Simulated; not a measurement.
# Phonons of Ir, coloured by their Grüneisen parameters

Iridium (Ir) in the cubic space group Fm3̄m, a = 3.810 Å. Phonons computed with LDA by linear response on a 4 × 4 × 4 mesh of wavevectors (a plane-wave cutoff of 420 eV and 20 × 20 × 20 k-points).

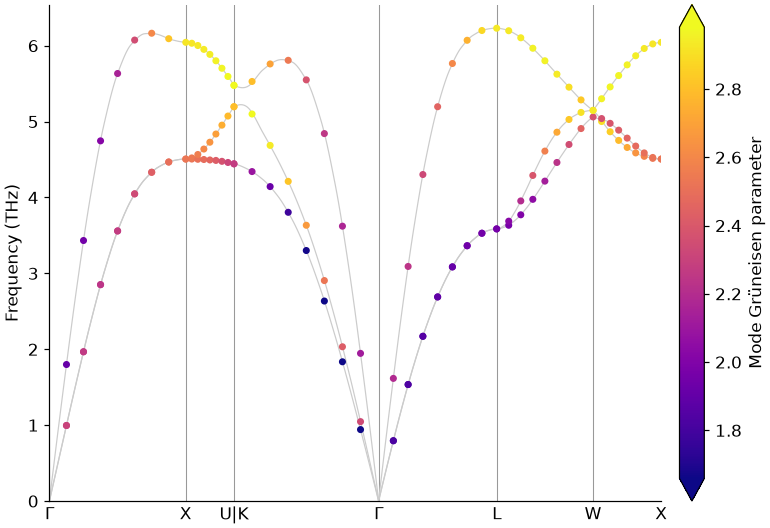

The Grüneisen parameter of a mode, −d ln ω / d ln V, tells how its frequency responds to a change of volume; here it comes from phonons at 98.5 and 101.5 % of the volume. Apart from Γ itself it runs on this path from 1.51 (between Γ and K, about 12 % of the way from Γ, 0.94 THz) to 2.99 (at U, 5.48 THz). All the modes shown soften when the crystal expands.

Cost of the run (DFPT phonons, LDA, Ir, 1 atom, k-mesh 20×20×20, cutoff 420 eV, q-mesh 4×4×4): 80 s of wall time on 8 threads of Arm Neoverse V1, shared host.
